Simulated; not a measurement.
# YN (Fm-3m): vibrational entropy S against temperature, fitted and tested on a withheld row

System: YN (Fm-3m), 1 Y and 1 N in the cell. Cell as run: a = 3.434, b = 3.434, c = 3.434 Å, angles 60.0, 60.0, 60.0°, 2 atoms. From the study “YN (Fm-3m): from the cell to its phonons”.

Method: DFT PBEsol, scalar-relativistic, plane waves, PAW. Settings shared by all rows: cutoff 420 eV, 12×12×12 k-mesh, 4×4×4 q-mesh, Gaussian occupations, smearing width 0.01 eV. Without the field, the optical modes at Γ form one degenerate level at 168 cm⁻¹. These are harmonic frequencies at zero temperature: anharmonic shifts, linewidths and thermal expansion are left out.

Harmonic thermodynamic functions per atom, from the density of states. Interpolated from a 4×4×4 q mesh.

Results; the value marked ? is withheld:

```tsv
temperature (K)	vibrational entropy S (J/mol-atom/K)
0	0.00
50	0.80
100	4.52
200	13.68
300	21.47
400	27.72
500	32.83
600	?
700	40.81
800	44.04
900	46.91
1000	49.48
```

Q: Choose a law, fit it, and give the withheld vibrational entropy S (temperature = 600 K).

**Law.** At high temperature the harmonic entropy is S = 3R [ln(T/θ₀) + 1] + b/T², with kθ₀ the geometric mean of ħω, so S − 3R ln T is a straight line in 1/T² (3R = 24.943 J/(mol K), T in K). Only rows from 300 K up are used. In symbols, S − 3R ln T = c0 + c1 (10⁴/T²), with vibrational entropy S in J/mol-atom/K.

**Fit.** Least squares on 7 rows: the means are 0.0388556 for 10⁴/T² and -122.228 for S − 3R ln T; the sums about the means are Sxx = 0.00819644 and Sxy = 0.164026. So c1 = Sxy/Sxx = 20.0118 and c0 = -122.228 − c1 × 0.0388556 = -123.005.

```tsv
temperature (K)	10⁴/T²	S − 3R ln T	computed	fit	computed − fit
300	0.11111	-120.8017	21.47	21.490	-0.020
400	0.0625	-121.7275	27.72	27.693	0.027
500	0.04	-122.1835	32.83	32.809	0.021
700	0.020408	-122.5962	40.81	40.810	0.000
800	0.015625	-122.6969	44.04	44.045	-0.005
900	0.012346	-122.7649	46.91	46.917	-0.007
1000	0.01	-122.8229	49.48	49.498	-0.018
```

The intercept is 3R (1 − ln θ₀), so θ₀ = exp(1 − c0/3R) = 377 K, or 262 cm⁻¹.

**Prediction.** At temperature = 600 K, 10⁴/T² = 0.027778, the fit gives S − 3R ln T = -122.4491, so the law predicts 37.112 J/mol-atom/K. The computed value is 37.12 J/mol-atom/K, 0.008 above the prediction (under 0.1 % of it). The row lies between fitted rows, so this is an interpolation.

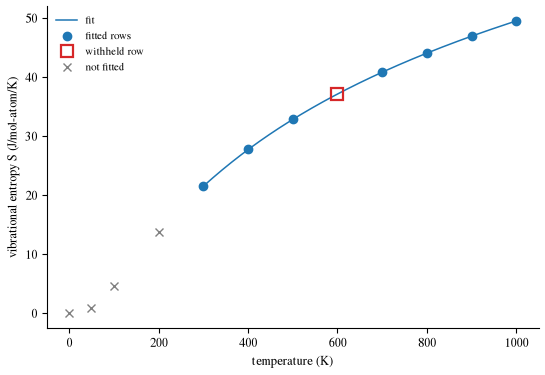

The rows, the fitted law and the withheld row.

Measured cost: 1.9 min on 4 threads of Arm Neoverse V1, shared host (DFPT phonons, PBEsol, YN, 2 atoms, k-mesh 12×12×12, cutoff 420 eV, q-mesh 4×4×4).

[Logs are printed without paths, hosts, clocks, repeated set-up lines and the standing remarks that a program may print on its own settings, such as how far it seeks lower states.]

[Hosts, paths, dates, database ids (printed as entryN), source tags and the programs' standing remarks are cut or masked in the printed files.]
